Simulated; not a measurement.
# Li₂MgGeO₄ seen along its three axes

Li₂MgGeO₄ in the orthorhombic space group Pmn2₁, with a = 6.315 Å, b = 5.482 Å and c = 4.990 Å. This is the relaxed structure, by PBEsol.

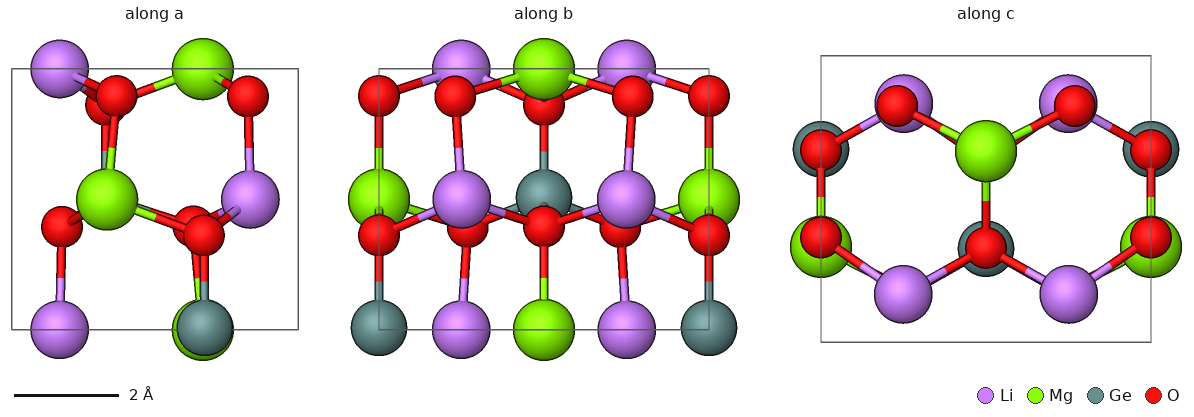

All three outlines are rectangles: b and c (5.48 by 4.99 Å) down a, a and c (6.31 by 4.99 Å) down b and a and b (6.31 by 5.48 Å) down c.

Atoms that lie behind one another merge in such a view: the 23 balls drawn show at 13 places down a, 23 places down b and 17 places down c.

Run time: 71 s on 4 threads of Arm Neoverse V1, shared host (cell relaxation, PBEsol, Li2MgGeO4, 16 atoms, k-mesh 4×4×4, cutoff 420 eV).
